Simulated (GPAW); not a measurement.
## TlBr (Pm-3m): dielectric function

Wanted: the dielectric function of TlBr (Pm-3m), with cost.

Main program and level: GPAW 26.7.0; PBE and many-body steps on it, plane waves.

### 1. The starting structure

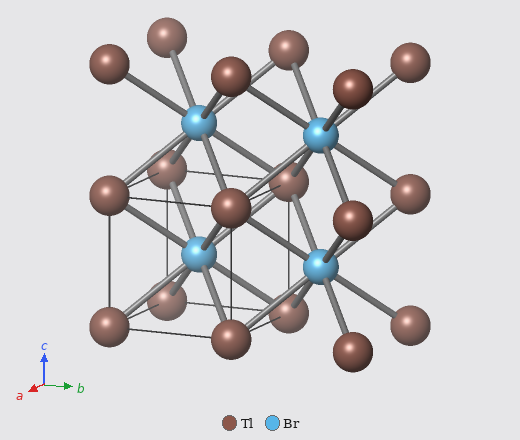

The cell as given, from a free direction (thallium brown, bromine blue). 1×2×2 cells are drawn. Some periodic images of atoms are drawn too.

Structure file:

```xyz
2
Lattice="3.9800 0.0000 0.0000 0.0000 3.9800 0.0000 0.0000 0.0000 3.9800" Properties=species:S:1:pos:R:3 pbc="T T T"
Tl    0.0000    0.0000    0.0000
Br    1.9900    1.9900    1.9900
```

The cell and positions come from the Crystallography Open Database and are kept as given unless a step says otherwise. Spin-orbit coupling is left out unless a step names it.

### 2. Empty states on the mesh, 8×8×8 mesh, 83 bands

This step: GPAW 26.7.0; DFT, PBE, plane waves, PAW.

The sums over transitions need many empty states on a uniform mesh; this step solves for them.

run.py

```python
import json
import numpy as np
from gpaw.mpi import world
from gpaw import GPAW

calc = GPAW('gs.gpw').fixed_density(kpts={'size': (8, 8, 8), 'gamma': True},
    nbands=96,
    convergence={'bands': 83},
    txt='nscf.txt')
calc.write('full.gpw', mode='all')
res = {}
kpts = calc.get_ibz_k_points()
res['kpts'] = kpts
res['eigenvalues'] = [calc.get_eigenvalues(kpt=k) for k in range(len(kpts))]
res['n_electrons'] = calc.get_number_of_electrons()

if world.rank == 0:
    with open('result.json', 'w') as f:
        json.dump(res, f, default=lambda x: x.tolist())
```

Started as:

```
> mpirun -n 12 gpaw python run.py
```

Numbers of over 12 decimals in the logs are rounded to 6 here.

Log:

```text
Diagonalizing LCAO Hamiltonian
Converting LCAO to pw mode
convergence criteria:
- Maximum integral of absolute [eigenst]ate change: 4e-08 eV^2 / valence electron
maximum number of iterations: 100

SCF iterations
|iter     |     time |      energy | eigst |  dens |
|iter:   1|  |             | +4.05 |       |
|iter:   2|  |             | +2.86 |       |
|iter:   3|  |             | +1.75 |       |
[...]
|iter:  13|  |             | -6.62 |       |
|iter:  14|  |             | -7.15 |       |
|iter:  15|  |             | -7.49c|       |
SCF steps: 15
  __  _  _
 | _ |_)|_||  |
 |__||  | ||/\| - 26.7.0

Input parameters:
  mode=PW(ecut=450.000000),
  convergence={'bands': 83},
  gpts=array([20, 20, 20]),
  kpts=MonkhorstPack(size=(8, 8, 8), gamma=True),
  maxiter=100,
  nbands=96,
  occupations=Occupations(name='fermi-dirac', width=0.001, fixmagmom=False),
  parallel={},
  xc=XC(name='PBE')
# Writing to full.gpw (mode='all')
  [... matrices ...]

timing:  # [seconds]
  Total: 1.472  # ━━━━━━━━━━━━━━━━━━━━━━━━━━━━━━━━━━━━━━━━━━━━━━━━━━━━━━━━━━━
```

Wall time 27 s (12 MPI ranks of AMD EPYC 7R43, shared host); peak memory 2 GiB; 3.4 min of CPU time.

Numbers from this step:

| Item | Value |
| --- | --- |
| gap | 1.811 eV |
| k of the valence top | 0.5, 0, 0 |
| k of the conduction bottom | 0.5, 0, 0 |
| least direct gap | 1.811 eV |
| k points computed | 35 |
| lowest point of the top converged band, above the valence top | 53.5721 eV |

On this mesh the gap is 1.811 eV.

### 3. RPA response

The response function is computed on a frequency grid, with local fields up to the given cutoff.

This step: linear response, RPA, on PBE, plane waves, PAW.

run.py

```python
import json
import numpy as np
from gpaw.mpi import world
from gpaw.response.df import DielectricFunction

df = DielectricFunction('full.gpw',
    ecut=50,
    nbands=83,
    eta=0.2,
    frequencies={'type': 'nonlinear', 'domega0': 0.05, 'omega2': 10.0},
    intraband=False,
    txt='df.txt')
res = {'optical': {}, 'eels': []}
for d in 'x':
    y0, y = df.get_dielectric_function(direction=d, xc='RPA', filename=None)
    res['optical'][d] = [y0.real, y0.imag, y.real, y.imag]
res['w'] = df.get_frequencies()
for q_c in [[0.125, 0, 0], [0.25, 0, 0], [0.5, 0, 0], [0.75, 0, 0], [1.25, 0, 0]]:
    res['eels'].append(df.get_eels_spectrum(q_c=q_c, xc='RPA', filename=None))

if world.rank == 0:
    with open('result.json', 'w') as f:
        json.dump(res, f, default=lambda x: x.tolist())
```

Started as:

```
> mpirun -n 12 gpaw python run.py
```

Log:

```text
Using integrator: PointIntegrator
NonLinearFrequencyDescriptor(from 0.000 to 74.777 eV, 366 points)
Nonperiodic BCs:  [False False False]
Using integrator: PointIntegrator
NonLinearFrequencyDescriptor(from 0.000 to 74.777 eV, 366 points)
Nonperiodic BCs:  [False False False]

Calculating chi0 body with:
    Ground state adapter containing:
    Number of spins: 1
    Number of kpoints: 512
    Number of irreducible kpoints: 35
    Number of completely occupied states: 10
    Number of partially occupied states: 10
    Occupied states memory: 1.220703125 M / cpu

    Linear response parametrization:
    q_c: [0.0, 0.0, 0.0]
    Number of frequency points: 366
    Planewave cutoff: 50.0
    Number of bands: 83
    Number of planewaves: 57
    Broadening (eta): 0.2
    comm.size: 12
    kncomm.size: 12
    blockcomm.size: 1

    Memory estimate of potentially large arrays:
        chi0_wGG: 18.144745 M / cpu
Integrating chi0 body.

Symmetries of q_c:
    Direct symmetries (Uq -> q): 48
    Indirect symmetries (TUq -> q): 0
In total 48 allowed symmetries.

  [... matrices ...]
35 groups of equivalent kpoints. 93.1640625% reduction.

Integral kind: spectral function

Calculating chi0 optical extensions with:
    Ground state adapter containing:
    Number of spins: 1
    Number of kpoints: 512
    Number of irreducible kpoints: 35
    Number of completely occupied states: 10
    Number of partially occupied states: 10
    Occupied states memory: 1.220703125 M / cpu

    Linear response parametrization:
    Number of frequency points: 366
    Planewave cutoff: 50.0
    Number of bands: 83
    Number of planewaves: 57
    Broadening (eta): 0.2
Integrating chi0 head and wings.

Symmetries of q_c:
    Direct symmetries (Uq -> q): 48
    Indirect symmetries (TUq -> q): 0
In total 48 allowed symmetries.

  [... matrices ...]
35 groups of equivalent kpoints. 93.1640625% reduction.

Integral kind: spectral function wings

Calculating chi0 body with:
    Ground state adapter containing:
    Number of spins: 1
    Number of kpoints: 512
    Number of irreducible kpoints: 35
    Number of completely occupied states: 10
    Number of partially occupied states: 10
    Occupied states memory: 1.220703125 M / cpu

    Linear response parametrization:
    q_c: [0.125, 0.0, 0.0]
    Number of frequency points: 366
    Planewave cutoff: 50.0
    Number of bands: 83
    Number of planewaves: 53
    Broadening (eta): 0.2
    comm.size: 12
    kncomm.size: 12
    blockcomm.size: 1

    Memory estimate of potentially large arrays:
        chi0_wGG: 15.687469 M / cpu
Integrating chi0 body.

Symmetries of q_c:
    Direct symmetries (Uq -> q): 8
    Indirect symmetries (TUq -> q): 0
In total 8 allowed symmetries.

  [... matrices ...]
120 groups of equivalent kpoints. 76.5625% reduction.

Integral kind: spectral function

[... 4 further calls ...]
```

Wall time 26 s (12 MPI ranks); peak memory 3.7 GiB.

This step gave:

```yaml
eps_at_zero_frequency: 5.684
the_same_without_local_fields: 6.535
```

The static value is 5.68.

The ε₂ has structure finer than the step of the table below, so its rows give means over 2.5 eV, whole bins alone (the curve runs from 0 to 39.8 eV). Peaks (eV: height): xx, no local fields 4.80: 11.6; xx, local fields 4.80: 9.54.

RPA, broadening 0.2 eV. Table of ε₂ by photon energy; means over each step:

| photon energy (eV) | xx, no local fields | xx, local fields |
| --- | --- | --- |
| 2.5 | 2.09 | 1.85 |
| 5.0 | 8.26 | 6.88 |
| 7.5 | 3.24 | 2.59 |
| 10.0 | 2.13 | 1.69 |
| 12.5 | 1.49 | 1.09 |
| 15.0 | 1.23 | 1.07 |
| 17.5 | 0.615 | 0.607 |
| 20.0 | 0.344 | 0.414 |
| 22.5 | 0.293 | 0.379 |
| 25.0 | 0.288 | 0.354 |
| 27.5 | 0.229 | 0.248 |
| 30.0 | 0.247 | 0.267 |
| 32.5 | 0.203 | 0.219 |
| 35.0 | 0.162 | 0.180 |
| 37.5 | 0.152 | 0.150 |

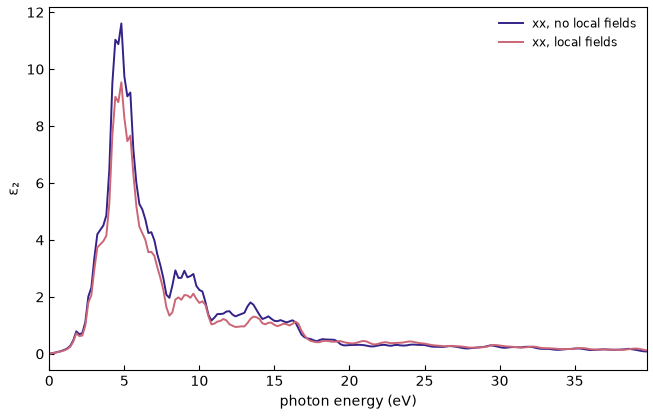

ε₂ against photon energy.

The loss function, xx has structure finer than the step of the table below, so its rows give means over 2 eV, whole bins alone (the curve runs from 0 to 39.8 eV). Peaks (eV: height): 8.0: 0.737, 10.8: 0.961, 17.2: 1.85.

Optical limit, local fields. The loss function, xx by energy loss; means over each step:

| energy loss (eV) | loss function, xx |
| --- | --- |
| 2 | 0.0165 |
| 4 | 0.0681 |
| 6 | 0.205 |
| 8 | 0.474 |
| 10 | 0.599 |
| 12 | 0.807 |
| 14 | 0.721 |
| 16 | 0.923 |
| 18 | 1.36 |
| 20 | 0.829 |
| 22 | 0.677 |
| 24 | 0.664 |
| 26 | 0.570 |
| 28 | 0.411 |
| 30 | 0.430 |
| 32 | 0.386 |
| 34 | 0.298 |
| 36 | 0.279 |
| 38 | 0.231 |

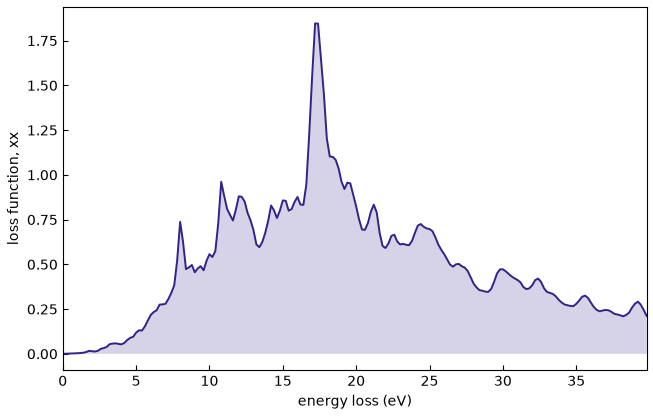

Loss function, xx, plotted against energy loss.

The -Im 1/eps(q) has structure finer than the step of the table below, so its rows give means over 2.5 eV, whole bins alone (the curve runs from 0 to 39.8 eV). Peaks (eV: height): q = 0.197 1/A 8.20: 0.668, 12.00: 0.807, 17.20: 1.63; q = 0.395 1/A 8.60: 0.740, 17.20: 1.49; q = 0.789 1/A 9.00: 0.660, 17.60: 1.15, 22.00: 0.948; q = 1.184 1/A 8.80: 0.392, 17.20: 0.696, 22.60: 0.841, 30.00: 0.598; q = 1.973 1/A 17.20: 0.281, 30.80: 0.547, 39.20: 0.369.

RPA, local fields; q along the first reciprocal vector. The -Im 1/eps(q) by energy loss; means over each step:

| energy loss (eV) | q = 0.197 1/A | q = 0.395 1/A | q = 0.789 1/A | q = 1.184 1/A | q = 1.973 1/A |
| --- | --- | --- | --- | --- | --- |
| 2.5 | 0.0239 | 0.0170 | 0.00911 | 0.00856 | 0.00302 |
| 5.0 | 0.124 | 0.124 | 0.103 | 0.0787 | 0.0388 |
| 7.5 | 0.424 | 0.413 | 0.349 | 0.261 | 0.0769 |
| 10.0 | 0.578 | 0.519 | 0.424 | 0.252 | 0.0610 |
| 12.5 | 0.688 | 0.597 | 0.375 | 0.274 | 0.120 |
| 15.0 | 0.764 | 0.741 | 0.570 | 0.418 | 0.185 |
| 17.5 | 1.13 | 1.10 | 0.908 | 0.600 | 0.239 |
| 20.0 | 0.698 | 0.711 | 0.725 | 0.598 | 0.236 |
| 22.5 | 0.597 | 0.666 | 0.844 | 0.779 | 0.340 |
| 25.0 | 0.634 | 0.649 | 0.668 | 0.720 | 0.379 |
| 27.5 | 0.444 | 0.456 | 0.505 | 0.551 | 0.362 |
| 30.0 | 0.415 | 0.396 | 0.402 | 0.515 | 0.479 |
| 32.5 | 0.397 | 0.396 | 0.394 | 0.393 | 0.441 |
| 35.0 | 0.312 | 0.311 | 0.313 | 0.333 | 0.397 |
| 37.5 | 0.280 | 0.276 | 0.266 | 0.267 | 0.327 |

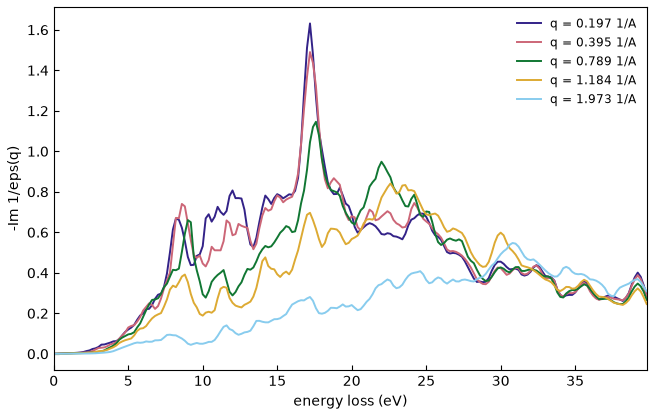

-Im 1/eps(q), plotted against energy loss.

### 4. ALDA response

This step: linear response, ALDA, on PBE, plane waves, PAW.

Edit run.py of step 3 so:

```diff
@@ -14,7 +14,7 @@
 for d in 'x':
-    y0, y = df.get_dielectric_function(direction=d, xc='RPA', filename=None)
+    y0, y = df.get_dielectric_function(direction=d, xc='ALDA', filename=None)
     res['optical'][d] = [y0.real, y0.imag, y.real, y.imag]
 res['w'] = df.get_frequencies()
-for q_c in [[0.125, 0, 0], [0.25, 0, 0], [0.5, 0, 0], [0.75, 0, 0], [1.25, 0, 0]]:
-    res['eels'].append(df.get_eels_spectrum(q_c=q_c, xc='RPA', filename=None))
+for q_c in [[0.5, 0, 0]]:
+    res['eels'].append(df.get_eels_spectrum(q_c=q_c, xc='ALDA', filename=None))
```

Started as:

```
> mpirun -n 12 gpaw python run.py
```

Log:

```text
Using integrator: PointIntegrator
NonLinearFrequencyDescriptor(from 0.000 to 74.777 eV, 366 points)
Nonperiodic BCs:  [False False False]
Using integrator: PointIntegrator
NonLinearFrequencyDescriptor(from 0.000 to 74.777 eV, 366 points)
Nonperiodic BCs:  [False False False]

Calculating chi0 body with:
    Ground state adapter containing:
    Number of spins: 1
    Number of kpoints: 512
    Number of irreducible kpoints: 35
    Number of completely occupied states: 10
    Number of partially occupied states: 10
    Occupied states memory: 1.220703125 M / cpu

    Linear response parametrization:
    q_c: [0.0, 0.0, 0.0]
    Number of frequency points: 366
    Planewave cutoff: 50.0
    Number of bands: 83
    Number of planewaves: 57
    Broadening (eta): 0.2
    comm.size: 12
    kncomm.size: 12
    blockcomm.size: 1

    Memory estimate of potentially large arrays:
        chi0_wGG: 18.144745 M / cpu
Integrating chi0 body.

Symmetries of q_c:
    Direct symmetries (Uq -> q): 48
    Indirect symmetries (TUq -> q): 0
In total 48 allowed symmetries.

  [... matrices ...]
35 groups of equivalent kpoints. 93.1640625% reduction.

Integral kind: spectral function

Calculating chi0 optical extensions with:
    Ground state adapter containing:
    Number of spins: 1
    Number of kpoints: 512
    Number of irreducible kpoints: 35
    Number of completely occupied states: 10
    Number of partially occupied states: 10
    Occupied states memory: 1.220703125 M / cpu

    Linear response parametrization:
    Number of frequency points: 366
    Planewave cutoff: 50.0
    Number of bands: 83
    Number of planewaves: 57
    Broadening (eta): 0.2
Integrating chi0 head and wings.

Symmetries of q_c:
    Direct symmetries (Uq -> q): 48
    Indirect symmetries (TUq -> q): 0
[...]
(0,0)   1.00000000  0.99999998  yes
      (1,-1)  0.00000000  0.00000000  yes
      (1,0)   0.00000000  0.00000000  yes
[...]
In total: 1.000000 of the surface norm square is covered on average
      In total: 1.000000 of the surface norm square could be covered on average

    RSHE of atom 1
      (l,m)   max weight  avg weight  included
[...]
In total: 1.000000 of the surface norm square is covered on average
      In total: 1.000000 of the surface norm square could be covered on average

  [... matrices ...]

Calculating chi0 body with:
    Ground state adapter containing:
    Number of spins: 1
    Number of kpoints: 512
    Number of irreducible kpoints: 35
    Number of completely occupied states: 10
    Number of partially occupied states: 10
    Occupied states memory: 1.220703125 M / cpu

    Linear response parametrization:
    q_c: [0.5, 0.0, 0.0]
    Number of frequency points: 366
    Planewave cutoff: 50.0
    Number of bands: 83
    Number of planewaves: 60
    Broadening (eta): 0.2
    comm.size: 12
    kncomm.size: 12
    blockcomm.size: 1

    Memory estimate of potentially large arrays:
        chi0_wGG: 20.10498046875 M / cpu
Integrating chi0 body.

Symmetries of q_c:
    Direct symmetries (Uq -> q): 16
    Indirect symmetries (TUq -> q): 0
In total 16 allowed symmetries.

  [... matrices ...]
75 groups of equivalent kpoints. 85.3515625% reduction.

Integral kind: spectral function

Calculating ALDA kernel
Calculating f(G)
    Calculating PAW corrections

    RSHE of atom 0
      (l,m)   max weight  avg weight  included
[...]
[... further lines of this kind ...]
      In total: 1.000000 of the surface norm square is covered on average
      In total: 1.000000 of the surface norm square could be covered on average

    RSHE of atom 1
      (l,m)   max weight  avg weight  included
[...]
(4,-2)  0.00000000  0.00000000  yes
      (4,-1)  0.00000000  0.00000000  yes
      In total: 1.000000 of the surface norm square is covered on average
      In total: 1.000000 of the surface norm square could be covered on average
```

It took 19 s on 12 MPI ranks; peak memory 3.5 GiB; 2.4 min of CPU time.

Numbers from this step:

```yaml
eps_at_zero_frequency: 5.930
the_same_without_local_fields: 6.535
```

The static value is 5.93.

The ε₂ has structure finer than the step of the table below, so its rows give means over 2.5 eV, whole bins alone (the curve runs from 0 to 39.8 eV). Peaks (eV: height): xx, no local fields 4.80: 11.6; xx, local fields 4.80: 9.99.

ALDA, broadening 0.2 eV. Table of ε₂ by photon energy; means over each step:

| photon energy (eV) | xx, no local fields | xx, local fields |
| --- | --- | --- |
| 2.5 | 2.09 | 1.97 |
| 5.0 | 8.26 | 7.19 |
| 7.5 | 3.24 | 2.73 |
| 10.0 | 2.13 | 1.85 |
| 12.5 | 1.49 | 1.14 |
| 15.0 | 1.23 | 1.12 |
| 17.5 | 0.615 | 0.618 |
| 20.0 | 0.344 | 0.434 |
| 22.5 | 0.293 | 0.377 |
| 25.0 | 0.288 | 0.345 |
| 27.5 | 0.229 | 0.252 |
| 30.0 | 0.247 | 0.268 |
| 32.5 | 0.203 | 0.213 |
| 35.0 | 0.162 | 0.169 |
| 37.5 | 0.152 | 0.144 |

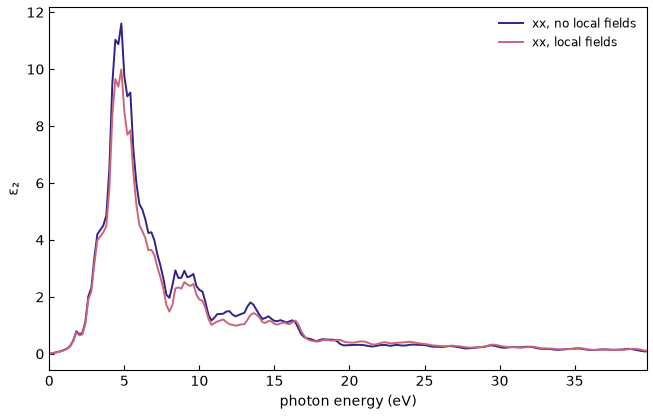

ε₂ against photon energy.

### 5. RPA response, local-field cutoff (8×8×8 mesh, 83 bands, screening to 15 eV, broadening 0.2 eV)

This step: linear response, RPA, on PBE, plane waves, PAW.

Edit run.py of step 4 so:

```diff
@@ -6,3 +6,3 @@
 df = DielectricFunction('full.gpw',
-    ecut=50,
+    ecut=15,
     nbands=83,
@@ -14,3 +14,3 @@
 for d in 'x':
-    y0, y = df.get_dielectric_function(direction=d, xc='ALDA', filename=None)
+    y0, y = df.get_dielectric_function(direction=d, xc='RPA', filename=None)
     res['optical'][d] = [y0.real, y0.imag, y.real, y.imag]
@@ -18,3 +18,3 @@
 for q_c in [[0.5, 0, 0]]:
-    res['eels'].append(df.get_eels_spectrum(q_c=q_c, xc='ALDA', filename=None))
+    res['eels'].append(df.get_eels_spectrum(q_c=q_c, xc='RPA', filename=None))
```

Started as:

```
> mpirun -n 12 gpaw python run.py
```

Log:

```text
Using integrator: PointIntegrator
NonLinearFrequencyDescriptor(from 0.000 to 74.777 eV, 366 points)
Nonperiodic BCs:  [False False False]
Using integrator: PointIntegrator
NonLinearFrequencyDescriptor(from 0.000 to 74.777 eV, 366 points)
Nonperiodic BCs:  [False False False]

Calculating chi0 body with:
    Ground state adapter containing:
    Number of spins: 1
    Number of kpoints: 512
    Number of irreducible kpoints: 35
    Number of completely occupied states: 10
    Number of partially occupied states: 10
    Occupied states memory: 1.220703125 M / cpu

    Linear response parametrization:
    q_c: [0.0, 0.0, 0.0]
    Number of frequency points: 366
    Planewave cutoff: 15.0
    Number of bands: 83
    Number of planewaves: 7
    Broadening (eta): 0.2
    comm.size: 12
    kncomm.size: 12
    blockcomm.size: 1

    Memory estimate of potentially large arrays:
        chi0_wGG: 0.273651 M / cpu
Integrating chi0 body.

Symmetries of q_c:
    Direct symmetries (Uq -> q): 48
    Indirect symmetries (TUq -> q): 0
In total 48 allowed symmetries.

  [... matrices ...]
35 groups of equivalent kpoints. 93.1640625% reduction.

Integral kind: spectral function

Calculating chi0 optical extensions with:
    Ground state adapter containing:
    Number of spins: 1
    Number of kpoints: 512
    Number of irreducible kpoints: 35
    Number of completely occupied states: 10
    Number of partially occupied states: 10
    Occupied states memory: 1.220703125 M / cpu

    Linear response parametrization:
    Number of frequency points: 366
    Planewave cutoff: 15.0
    Number of bands: 83
    Number of planewaves: 7
    Broadening (eta): 0.2
Integrating chi0 head and wings.

Symmetries of q_c:
    Direct symmetries (Uq -> q): 48
    Indirect symmetries (TUq -> q): 0
In total 48 allowed symmetries.

  [... matrices ...]
35 groups of equivalent kpoints. 93.1640625% reduction.

Integral kind: spectral function wings

Calculating chi0 body with:
    Ground state adapter containing:
    Number of spins: 1
    Number of kpoints: 512
    Number of irreducible kpoints: 35
    Number of completely occupied states: 10
    Number of partially occupied states: 10
    Occupied states memory: 1.220703125 M / cpu

    Linear response parametrization:
    q_c: [0.5, 0.0, 0.0]
    Number of frequency points: 366
    Planewave cutoff: 15.0
    Number of bands: 83
    Number of planewaves: 10
    Broadening (eta): 0.2
    comm.size: 12
    kncomm.size: 12
    blockcomm.size: 1

    Memory estimate of potentially large arrays:
        chi0_wGG: 0.558472 M / cpu
Integrating chi0 body.

Symmetries of q_c:
    Direct symmetries (Uq -> q): 16
    Indirect symmetries (TUq -> q): 0
In total 16 allowed symmetries.

  [... matrices ...]
75 groups of equivalent kpoints. 85.3515625% reduction.

Integral kind: spectral function
```

It took 14 s on 12 MPI ranks; peak memory 3 GiB.

Numbers from this step:

| Item | Value |
| --- | --- |
| ε at zero frequency | 6.532 |
| the same without local fields | 6.535 |

The static value is 6.53.

### 6. RPA response, fewer bands (8×8×8 mesh, 12 bands, screening to 50 eV, broadening 0.2 eV)

Edit run.py of step 5 so:

```diff
@@ -6,4 +6,4 @@
 df = DielectricFunction('full.gpw',
-    ecut=15,
-    nbands=83,
+    ecut=50,
+    nbands=12,
     eta=0.2,
@@ -17,3 +17,3 @@
 res['w'] = df.get_frequencies()
-for q_c in [[0.5, 0, 0]]:
+for q_c in []:
     res['eels'].append(df.get_eels_spectrum(q_c=q_c, xc='RPA', filename=None))
```

Started as:

```
> mpirun -n 12 gpaw python run.py
```

Log:

```text
Using integrator: PointIntegrator
NonLinearFrequencyDescriptor(from 0.000 to 20.892 eV, 225 points)
Nonperiodic BCs:  [False False False]
Using integrator: PointIntegrator
NonLinearFrequencyDescriptor(from 0.000 to 20.892 eV, 225 points)
Nonperiodic BCs:  [False False False]

Calculating chi0 body with:
    Ground state adapter containing:
    Number of spins: 1
    Number of kpoints: 512
    Number of irreducible kpoints: 35
    Number of completely occupied states: 10
    Number of partially occupied states: 10
    Occupied states memory: 1.220703125 M / cpu

[...]
Number of spins: 1
    Number of kpoints: 512
    Number of irreducible kpoints: 35
    Number of completely occupied states: 10
    Number of partially occupied states: 10
    Occupied states memory: 1.220703125 M / cpu

    Linear response parametrization:
    Number of frequency points: 225
    Planewave cutoff: 50.0
    Number of bands: 12
    Number of planewaves: 57
    Broadening (eta): 0.2
Integrating chi0 head and wings.

Symmetries of q_c:
    Direct symmetries (Uq -> q): 48
    Indirect symmetries (TUq -> q): 0
In total 48 allowed symmetries.

  [... matrices ...]
35 groups of equivalent kpoints. 93.1640625% reduction.

Integral kind: spectral function wings
```

It took 15 s on 12 MPI ranks; peak memory 3.2 GiB; 92 s of CPU time.

This step gave:

| Quantity | Value |
| --- | --- |
| ε at zero frequency | 4.926 |
| the same without local fields | 5.269 |

[end of part 1 of 2]

[Paths, hosts, dates, memory and timing lines, banners, echoed tables and standing remarks are left out of the program output.]

[Logs are printed without paths, hosts, clocks, repeated set-up lines and the standing remarks that a program may print on its own settings, such as how far it seeks lower states.]

[Runs of the session that timed out or met a known fault of the program may be left out.]

[Hosts, paths, dates, database ids (printed as entryN), source tags and the programs' standing remarks are cut or masked in the printed files.]
